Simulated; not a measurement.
## Run report: Mg12ClO12, molecular dynamics (part 1 of 5)

Mg12ClO12 (slab, 25 atoms in the cell), computed with DFT PBE-D3(BJ), scalar-relativistic, plane waves, PAW, PAW set soft_1, spin-polarised.

The structure derives from an entry of the Crystallography Open Database. The input holds or restrains some coordinates. It belongs to a series of runs on one base structure; here: dynamics from the start. Figures and captions count atoms from 1; the log counts them from 0 in places.

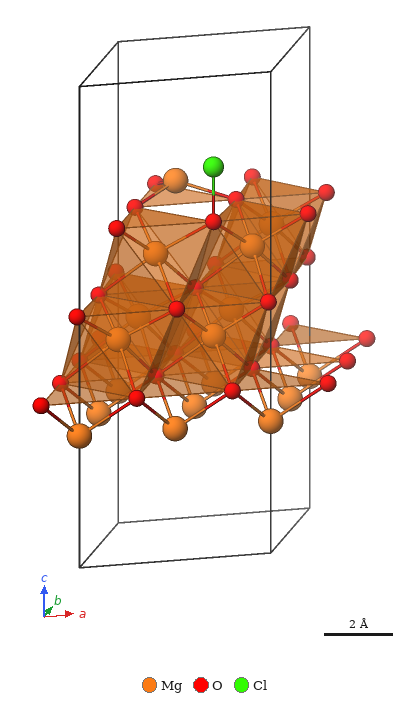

Figure 1. The structure as given in the input (polyhedral view of the cell of the calculation, with the vacuum cut short, seen slightly off an axis; polyhedra are completed across the faces of the cell). An atom can appear more than once, as a periodic image.

## Results in brief

| quantity | value |
| --- | --- |
| outcome | finished |
| mean temperature over the second half | 267 K |
| trajectory | 130 steps, 130 fs |
| ensemble | nvt_nose_hoover |
| temperature in the input | 500.0 K |
| time step | 1 fs |
| electrons treated | 199 |
| potential energy (free energy of the electrons) (last step) | −30996.1544 eV |
| Fermi energy (last step) | 0.540 eV |
| net moment of the cell (last step) | −2.50 μB |
| integrated absolute moment (last step) | 2.66 μB |
| largest force (length of the vector) (last step), held atoms and coordinates included | 2.204 eV/Å |
| hardware | 4 threads of Arm Neoverse V1, 24 GiB of memory available, shared host |
| wall time | 29 min (CPU time 1.9 h) |
| peak memory | 1.6 GiB |

## Remarks

The k-point mesh may be coarse for a cell of this size, so the results may not be converged. So short a trajectory is not equilibrated. The mean temperature stays far from the 500 K of the thermostat over the second half: the run isn't equilibrated.

## Input file
```yaml
crystal:
  lattice:
    - [6.008003, 0.0, 0.0]
    - [3.004002, 5.203084, 0.0]
    - [0.0, 0.0, 19.131893]
  atoms:
    - { symbol: Mg, position: [0.0, 0.0, 0.0522687] }
    - { symbol: O, position: [0.3333333, 0.8333333, 0.11637] }
    - { symbol: Mg, position: [0.0, 0.5, 0.0522687] }
    - { symbol: O, position: [0.3333333, 0.3333333, 0.11637] }
    - { symbol: Mg, position: [0.5, 0.0, 0.0522687] }
    - { symbol: O, position: [0.8333333, 0.8333333, 0.11637] }
    - { symbol: Mg, position: [0.5, 0.5, 0.0522687] }
    - { symbol: O, position: [0.8333333, 0.3333333, 0.11637] }
    - { symbol: Mg, position: [0.658346, 0.67079558, 0.19072969] }
    - { symbol: O, position: [0.99999071, 0.49996645, 0.24122622] }
    - { symbol: Mg, position: [0.66665535, 0.1666441, 0.18443467] }
    - { symbol: O, position: [0.98588987, 0.00701539, 0.24192678], spin: -0.07 }
    - { symbol: Mg, position: [0.17081261, 0.6707943, 0.19073016] }
    - { symbol: O, position: [0.50703477, 0.48588259, 0.24193015], spin: -0.07 }
    - { symbol: Mg, position: [0.17081515, 0.15832093, 0.19073391] }
    - { symbol: O, position: [0.50704612, 1.00701781, 0.24192367], spin: -0.07 }
    - { symbol: Mg, position: [0.32977731, 0.33504188, 0.31127322] }
    - { symbol: O, position: [0.66664332, 0.16659518, 0.36602439] }
    - { symbol: Mg, position: [0.33335549, 0.83321182, 0.3918316] }
    - { symbol: O, position: [0.68575855, 0.65704396, 0.36601937], spin: -0.49 }
    - { symbol: Mg, position: [0.83506967, 0.33503863, 0.31127741] }
    - { symbol: O, position: [0.15713317, 0.18561758, 0.36599857], spin: -0.49 }
    - { symbol: Mg, position: [0.83507771, 0.8297432, 0.31127294] }
    - { symbol: O, position: [0.1571005, 0.65706044, 0.36601767], spin: -0.49 }
    - { symbol: Cl, position: [0.66655342, 0.16664511, 0.45342518] }
magnetization:
  spin_polarized: true
basis:
  ecutwfc: 420.0
kpoints:
  mp_grid: { grid: [2, 2, 1] }
hamiltonian:
  xc: pbe
  dispersion: d3bj
  pseudopotentials: { kind: paw, paw: { folder: soft_1 } }
scf:
  occupations: { method: fermi_dirac, width: 0.02 }
  lower_state_search: "off"
md:
  timestep: 1
  n_steps: 130
  ensemble: nvt_nose_hoover
  temperature: 500.0
  initial_velocities: maxwell_boltzmann
  seed: 705828
  nose_hoover: { tau: 200.0, chain_length: 5 }
  constraints: [{ sites: [0, 1, 2, 3, 4, 5, 6, 7] }]
```

Run as:
```bash
dft run input.yaml --threads 4 --pin off --max-ram 10240MiB --backend cpu --events-out ev --progress --plain --runs-dir out
```

## The program's output
```
Warning: md: disabling space-group detection — thermal motion breaks the input geometry's symmetry, so no spatial operation reduces the k-mesh or symmetrises the density; time reversal is kept, so that k and −k are solved as one point where they differ and the mesh holds both, and exact exchange and, on two spinor components, a DFT+U term hold to it where the run has them: on two components no moment then forms, and a state that bears one, which a typed moment (crystal.atoms[].spin; refused beside efield: under a hybrid functional) reaches, can lie lower, under hf by electronvolts; crystal.symmetry.detect: false (a key that needs symmetry detection or time reversal refuses this as the deck is read) with time_reversal: false beside it drops time reversal too
Engine: dft, aarch64-unknown-linux-gnu
Pseudopotentials: kind: paw
Pseudopotential: Mg, paw, valence charge 10, recommended cutoff 420 eV (normal), [file]
Pseudopotential: O, paw, valence charge 6, recommended cutoff 420 eV (normal), [file]
Pseudopotential: Cl, paw, valence charge 7, recommended cutoff 420 eV (normal), [file]
Functional definition: PBE
  parameter kappa = 0.804
  parameter beta = 0.06672455060314922
  exchange = pbe_x(kappa = kappa, mu = beta*pi^2/3)
  correlation = pbe_c(beta = beta)
Crystal: 25 atoms, lattice volume = 598.066 Å³
Basis set: ecut = 420 eV, 11625 PW (Γ), exchange–correlation on 90×90×256 points (8 copies of the dense FFT grid, shifted against one another)
Bands: 126, of which v1, the nominal top of the filled ones, is band 100 counted from 1 (99 counted from 0)
Symmetry: 1 space group operations
k-points: 4
Non-local potential: Mg, projectors of the file, l = 0: 3, l = 1: 2, l = 2: 1
Non-local potential: O, projectors of the file, l = 0: 2, l = 1: 2, l = 2: 1
Non-local potential: Cl, projectors of the file, l = 0: 2, l = 1: 2, l = 2: 1
PAW form: soft (Blöchl's): semilocal exchange-correlation on the pseudo side does not see the compensation charge
PAW one-centre angular grid: Mg, 110 points (default); XC on 64 Gauss nodes
PAW one-centre angular grid: O, 110 points (default); XC on 64 Gauss nodes
PAW one-centre angular grid: Cl, 110 points (default); XC on 64 Gauss nodes
Initial density: superposition of atomic densities (neutral atoms: chi_scale 0, normalization atom)
Starting moments: Σ|m| = 1.68 μB on 6 of 25 sites
Initial wavefunctions: pseudopotential atomic-orbital guess
Functional: x = pbe(κ = 0.804, μ = 0.2195149727645171), c = pbe(β = 0.06672455060314922)
SCF iter   1: F=—  HF=-31028.667380 eV  |F-HF|=—  |Δ(HF+E_count)|=         —  Δρ=6.44e-2 (↑6.44e-2 ↓5.21e-2)  dr2=1.55e2  dr2_m=5.45e-1  M=-0.008 μB ∫|m|=0.284 μB  β_m=0.30  ethr=3.10e-3  ⟨swp⟩=9.0  Hψ=4648  notcnv=0  defer=96
preconditioner: auto → Resta (q_TF=auto, 2.271 Å⁻¹)  ε∞=2.2  [insulator: Δε(μ)=1.342 eV  Ē_g=12.408 eV  σ=0.020 eV  W_gap=0.80  n_scr=108 (ndim 8)  ℏωp=13.5 eV  f_vac=0.471  D(μ)=20.73/eV (n_scr^D=176)  ε∞_Penn≈2.2  vacuum switching on, ρ_ref=1.1e-2 e/Å³]
spin=Collinear: Resta preconditioning applied to the charge; magnetization (m = ρ↑ − ρ↓) channel mixes plain (no charge-response kernel on spin).
SCF iter   2: F=—  HF=-31005.456207 eV  |F-HF|=—  |Δ(HF+E_count)|=    2.32e1  Δρ=4.04e-2 (↑4.04e-2 ↓3.50e-2)  dr2=3.09e2  dr2_m=1.15e-1  M=-1.477 μB ∫|m|=1.734 μB  β_m=0.30  ethr=3.10e-3  ⟨swp⟩=4.0  Hψ=2007  notcnv=0  defer=152
SCF iter   3: F=—  HF=-31010.957550 eV  |F-HF|=—  |Δ(HF+E_count)|=    5.50e0  Δρ=3.28e-2 (↑3.28e-2 ↓2.23e-2)  dr2=1.34e2  dr2_m=3.43e-1  M=0.021 μB ∫|m|=0.276 μB  β_m=0.30  ethr=3.10e-3  ⟨swp⟩=3.5  Hψ=1675  notcnv=0  defer=149
SCF iter   4: F=—  HF=-30999.957023 eV  |F-HF|=—  |Δ(HF+E_count)|=    1.10e1  Δρ=2.25e-2 (↑2.25e-2 ↓1.56e-2)  dr2=4.74e1  dr2_m=1.75e-1  M=-0.017 μB ∫|m|=0.217 μB  β_m=0.30  ethr=3.10e-3  ⟨swp⟩=3.0  Hψ=1437  notcnv=0  defer=166
SCF iter   5: F=—  HF=-30997.649542 eV  |F-HF|=—  |Δ(HF+E_count)|=    2.31e0  Δρ=1.86e-2 (↑1.46e-2 ↓1.86e-2)  dr2=8.77e0  dr2_m=5.50e-2  M=-0.147 μB ∫|m|=0.269 μB  β_m=0.30  ethr=3.10e-3  ⟨swp⟩=2.9  Hψ=1333  notcnv=0  defer=138
SCF iter   6: F=—  HF=-30997.858554 eV  |F-HF|=—  |Δ(HF+E_count)|=   2.09e-1  Δρ=1.80e-2 (↑1.80e-2 ↓1.41e-2)  dr2=3.03e1  dr2_m=3.27e-2  M=-0.712 μB ∫|m|=0.908 μB  β_m=1.00  ethr=3.10e-3  ⟨swp⟩=2.0  Hψ=1201  notcnv=0  defer=144
SCF iter   7: F=—  HF=-30996.779617 eV  |F-HF|=—  |Δ(HF+E_count)|=    1.08e0  Δρ=9.86e-3 (↑8.52e-3 ↓9.86e-3)  dr2=4.08e0  dr2_m=2.15e-1  M=-1.474 μB ∫|m|=1.534 μB  β_m=1.00  ethr=3.10e-3  ⟨swp⟩=2.0  Hψ=1219  notcnv=0  defer=138
SCF iter   8: F=—  HF=-30996.651785 eV  |F-HF|=—  |Δ(HF+E_count)|=   1.28e-1  Δρ=7.15e-3 (↑7.15e-3 ↓4.55e-3)  dr2=2.87e-1  dr2_m=1.46e-1  M=-2.372 μB ∫|m|=2.410 μB  β_m=1.00  ethr=2.05e-3  ⟨swp⟩=2.0  Hψ=1176  notcnv=0  defer=137
SCF iter   9: F=—  HF=-30996.945694 eV  |F-HF|=—  |Δ(HF+E_count)|=   2.94e-1  Δρ=1.05e-2 (↑1.05e-2 ↓1.69e-3)  dr2=6.10e0  dr2_m=1.56e-1  M=-2.411 μB ∫|m|=2.551 μB  β_m=0.30  ethr=1.44e-4  ⟨swp⟩=3.0  Hψ=1612  notcnv=0  defer=148
SCF iter  10: F=—  HF=-30996.782924 eV  |F-HF|=—  |Δ(HF+E_count)|=   1.63e-1  Δρ=6.08e-3 (↑6.08e-3 ↓1.54e-3)  dr2=6.40e-1  dr2_m=6.03e-2  M=-2.500 μB ∫|m|=2.587 μB  β_m=1.00  ethr=1.44e-4  ⟨swp⟩=3.4  Hψ=1256  notcnv=0  defer=148
SCF iter  11: F=—  HF=-30996.787890 eV  |F-HF|=—  |Δ(HF+E_count)|=   4.97e-3  Δρ=3.16e-3 (↑3.16e-3 ↓1.81e-3)  dr2=7.04e-1  dr2_m=3.42e-3  M=-2.500 μB ∫|m|=2.612 μB  β_m=1.00  ethr=1.44e-4  ⟨swp⟩=2.0  Hψ=1393  notcnv=0  defer=155
SCF iter  12: F=—  HF=-30996.777047 eV  |F-HF|=—  |Δ(HF+E_count)|=   1.08e-2  Δρ=1.80e-3 (↑1.02e-3 ↓1.80e-3)  dr2=6.73e-2  dr2_m=6.15e-3  M=-2.499 μB ∫|m|=2.628 μB  β_m=0.30  ethr=1.44e-4  ⟨swp⟩=2.0  Hψ=942  notcnv=0  defer=155
Mixer restart at iter 12: flushing history
spin-set hold released at iteration 12 (site moments contracting): the magnetisation degrees of freedom join the quasi-Newton model from the next iteration; the mixer history was flushed
SCF iter  13: F=—  HF=-30996.815113 eV  |F-HF|=—  |Δ(HF+E_count)|=   3.81e-2  Δρ=5.64e-3 (↑5.64e-3 ↓1.09e-3)  dr2=8.74e-1  dr2_m=5.87e-2  M=-2.496 μB ∫|m|=2.649 μB  β_m=0.10  ethr=3.38e-5  ⟨swp⟩=2.1  Hψ=1282  notcnv=0  defer=157  recentre
SCF iter  14: F=—  HF=-30996.786651 eV  |F-HF|=—  |Δ(HF+E_count)|=   2.85e-2  Δρ=1.53e-3 (↑7.86e-4 ↓1.53e-3)  dr2=4.87e-2  dr2_m=4.44e-3  M=-2.499 μB ∫|m|=2.630 μB  β_m=0.03  ethr=3.38e-5  ⟨swp⟩=2.9  Hψ=1225  notcnv=0  defer=136
SCF iter  15: F=—  HF=-30996.791959 eV  |F-HF|=—  |Δ(HF+E_count)|=   5.31e-3  Δρ=1.32e-3 (↑9.78e-4 ↓1.32e-3)  dr2=1.28e-2  dr2_m=5.55e-3  M=-2.499 μB ∫|m|=2.634 μB  β_m=0.04  ethr=2.45e-5  ⟨swp⟩=1.5  Hψ=985  notcnv=0  defer=136
SCF iter  16: F=—  HF=-30996.805042 eV  |F-HF|=—  |Δ(HF+E_count)|=   1.31e-2  Δρ=1.05e-3 (↑1.05e-3 ↓8.74e-4)  dr2=3.69e-3  dr2_m=4.42e-3  M=-2.500 μB ∫|m|=2.638 μB  β_m=0.12  ethr=6.42e-6  ⟨swp⟩=2.0  Hψ=1165  notcnv=0  defer=136
SCF iter  17: F=—  HF=-30996.819546 eV  |F-HF|=—  |Δ(HF+E_count)|=   1.45e-2  Δρ=7.32e-4 (↑7.32e-4 ↓1.96e-4)  dr2=1.66e-2  dr2_m=7.00e-4  M=-2.500 μB ∫|m|=2.647 μB  β_m=0.19  ethr=1.85e-6  ⟨swp⟩=2.8  Hψ=1344  notcnv=0  defer=136
SCF iter  18: F=—  HF=-30996.818870 eV  |F-HF|=—  |Δ(HF+E_count)|=   6.76e-4  Δρ=2.76e-4 (↑2.76e-4 ↓1.25e-4)  dr2=1.02e-3  dr2_m=1.36e-4  M=-2.500 μB ∫|m|=2.646 μB  β_m=0.32  ethr=1.85e-6  ⟨swp⟩=1.6  Hψ=889  notcnv=0  defer=136
SCF iter  19: F=—  HF=-30996.819039 eV  |F-HF|=—  |Δ(HF+E_count)|=   1.69e-4  Δρ=1.30e-4 (↑1.30e-4 ↓6.34e-5)  dr2=2.89e-4  dr2_m=3.50e-5  M=-2.500 μB ∫|m|=2.648 μB  β_m=0.44  ethr=5.11e-7  ⟨swp⟩=2.0  Hψ=1168  notcnv=0  defer=136
SCF iter  20: F=—  HF=-30996.819140 eV  |F-HF|=—  |Δ(HF+E_count)|=   1.01e-4  Δρ=7.92e-5 (↑7.92e-5 ↓4.52e-5)  dr2=1.17e-4  dr2_m=1.45e-5  M=-2.500 μB ∫|m|=2.649 μB  β_m=0.46  ethr=1.45e-7  ⟨swp⟩=2.0  Hψ=1179  notcnv=0  defer=136
SCF iter  21: F=—  HF=-30996.819189 eV  |F-HF|=—  |Δ(HF+E_count)|=   4.86e-5  Δρ=9.04e-5 (↑9.04e-5 ↓2.74e-5)  dr2=7.93e-5  dr2_m=1.11e-5  M=-2.500 μB ∫|m|=2.650 μB  β_m=0.35  ethr=5.89e-8  ⟨swp⟩=2.0  Hψ=1204  notcnv=0  defer=136
SCF iter  22: F=—  HF=-30996.819455 eV  |F-HF|=—  |Δ(HF+E_count)|=   2.67e-4  Δρ=2.99e-5 (↑2.99e-5 ↓1.77e-5)  dr2=7.12e-6  dr2_m=2.39e-6  M=-2.500 μB ∫|m|=2.650 μB  β_m=0.39  ethr=3.99e-8  ⟨swp⟩=2.0  Hψ=1103  notcnv=0  defer=136
SCF iter  23: F=—  HF=-30996.819466 eV  |F-HF|=—  |Δ(HF+E_count)|=   1.11e-5  Δρ=1.55e-5 (↑1.55e-5 ↓1.12e-5)  dr2=8.51e-7  dr2_m=8.04e-7  M=-2.500 μB ∫|m|=2.650 μB  β_m=0.50  ethr=3.58e-9  ⟨swp⟩=2.9  Hψ=1209  notcnv=0  defer=136
SCF iter  24: F=—  HF=-30996.819473 eV  |F-HF|=—  |Δ(HF+E_count)|=   6.53e-6  Δρ=7.92e-6 (↑7.92e-6 ↓5.90e-6)  dr2=4.13e-7  dr2_m=1.76e-7  M=-2.500 μB ∫|m|=2.651 μB  β_m=0.50  ethr=4.28e-10  ⟨swp⟩=3.4  Hψ=1714  notcnv=0  defer=136
SCF iter  25: F=—  HF=-30996.819474 eV  |F-HF|=—  |Δ(HF+E_count)|=   1.21e-6  Δρ=6.30e-6 (↑6.30e-6 ↓2.95e-6)  dr2=3.38e-7  dr2_m=6.85e-8  M=-2.500 μB ∫|m|=2.651 μB  β_m=0.46  ethr=2.08e-10  ⟨swp⟩=3.0  Hψ=1305  notcnv=0  defer=136
SCF iter  26: F=—  HF=-30996.819474 eV  |F-HF|=—  |Δ(HF+E_count)|=   2.01e-7  Δρ=4.24e-6 (↑4.24e-6 ↓1.71e-6)  dr2=1.74e-7  dr2_m=2.95e-8  M=-2.500 μB ∫|m|=2.651 μB  β_m=0.41  ethr=1.70e-10  ⟨swp⟩=2.0  Hψ=1221  notcnv=0  defer=136
iter 27 did not close the SCF: its close was put off for a magnetic moment that had not settled (scf_convergence_deferred on its scf_iter line)
SCF iter  27: F=-30996.819474 eV  HF=-30996.819474 eV  |F-HF|=1.64e-8  |Δ(HF+E_count)|=   5.58e-8  Δρ=1.83e-6 (↑1.83e-6 ↓1.11e-6)  dr2=4.92e-8  dr2_m=8.24e-9  M=-2.500 μB ∫|m|=2.651 μB  β_m=0.41  ethr=5.03e-11  ⟨swp⟩=4.0  Hψ=2557  notcnv=0
[...]
  greatest PAW one-centre occupation: 1.000 electrons in one spin orbital (limit 2), on the Mg atom at site 18 (counted from 0), in its partial waves of l = 1
md step     0: t =     0.00 fs  T =   500.0 K  F+E_penalty+E_count = -30996.81947441 eV  E_kin = 1.098710 eV  conserved = -30995.72076441 eV  (28 SCF iters)
Initial density: handed on by an earlier stage of this run
Starting moments: Σ|m| = 1.68 μB on 6 of 25 sites; this step starts from the density that it was given
Initial wavefunctions: those handed on with the density
preconditioner: auto → Resta (q_TF=auto, 2.271 Å⁻¹)  ε∞=2.5  [insulator: Δε(μ)=0.134 eV  Ē_g=12.383 eV  σ=0.020 eV  W_gap=0.64  n_scr=108 (ndim 8)  ℏωp=15.4 eV  f_vac=0.478  D(μ)=8.50/eV (n_scr^D=50)  ε∞_Penn≈2.5  vacuum switching on, ρ_ref=1.1e-2 e/Å³]
spin=Collinear: Resta preconditioning applied to the charge; magnetization (m = ρ↑ − ρ↓) channel mixes plain (no charge-response kernel on spin).
md step     1: t =     1.00 fs  T =   496.2 K  F+E_penalty+E_count = -30996.81106923 eV  E_kin = 1.090332 eV  conserved = -30995.72073761 eV  (16 SCF iters)
[... from here on the SCF iterations and repeated set-up lines of each step are left out, up to the last step ...]
md step     2: t =     2.00 fs  T =   484.9 K  F+E_penalty+E_count = -30996.78616409 eV  E_kin = 1.065493 eV  conserved = -30995.72067176 eV  (15 SCF iters)
md step     3: t =     3.00 fs  T =   466.6 K  F+E_penalty+E_count = -30996.74583067 eV  E_kin = 1.025266 eV  conserved = -30995.72056792 eV  (15 SCF iters)
md step     4: t =     4.00 fs  T =   442.0 K  F+E_penalty+E_count = -30996.69175943 eV  E_kin = 0.971338 eV  conserved = -30995.72042935 eV  (15 SCF iters)
md step     5: t =     5.00 fs  T =   412.3 K  F+E_penalty+E_count = -30996.62620239 eV  E_kin = 0.905961 eV  conserved = -30995.72026058 eV  (15 SCF iters)
md step     6: t =     6.00 fs  T =   378.6 K  F+E_penalty+E_count = -30996.55189011 eV  E_kin = 0.831858 eV  conserved = -30995.72006808 eV  (14 SCF iters)
md step     7: t =     7.00 fs  T =   342.3 K  F+E_penalty+E_count = -30996.47192151 eV  E_kin = 0.752123 eV  conserved = -30995.71986057 eV  (13 SCF iters)
md step     8: t =     8.00 fs  T =   304.9 K  F+E_penalty+E_count = -30996.38962739 eV  E_kin = 0.670075 eV  conserved = -30995.71964847 eV  (13 SCF iters)
md step     9: t =     9.00 fs  T =   268.1 K  F+E_penalty+E_count = -30996.30841169 eV  E_kin = 0.589108 eV  conserved = -30995.71944212 eV  (14 SCF iters)
md step    10: t =    10.00 fs  T =   233.2 K  F+E_penalty+E_count = -30996.23157797 eV  E_kin = 0.512516 eV  conserved = -30995.71925057 eV  (12 SCF iters)
md step    11: t =    11.00 fs  T =   201.7 K  F+E_penalty+E_count = -30996.16215228 eV  E_kin = 0.443311 eV  conserved = -30995.71908513 eV  (12 SCF iters)
md step    12: t =    12.00 fs  T =   174.8 K  F+E_penalty+E_count = -30996.10271668 eV  E_kin = 0.384063 eV  conserved = -30995.71895824 eV  (14 SCF iters)
md step    13: t =    13.00 fs  T =   153.3 K  F+E_penalty+E_count = -30996.05526662 eV  E_kin = 0.336760 eV  conserved = -30995.71887631 eV  (14 SCF iters)
md step    14: t =    14.00 fs  T =   137.8 K  F+E_penalty+E_count = -30996.02110524 eV  E_kin = 0.302702 eV  conserved = -30995.71884154 eV  (14 SCF iters)
md step    15: t =    15.00 fs  T =   128.5 K  F+E_penalty+E_count = -30996.00078661 eV  E_kin = 0.282444 eV  conserved = -30995.71885404 eV  (14 SCF iters)
md step    16: t =    16.00 fs  T =   125.5 K  F+E_penalty+E_count = -30995.99411202 eV  E_kin = 0.275793 eV  conserved = -30995.71891056 eV  (14 SCF iters)
```
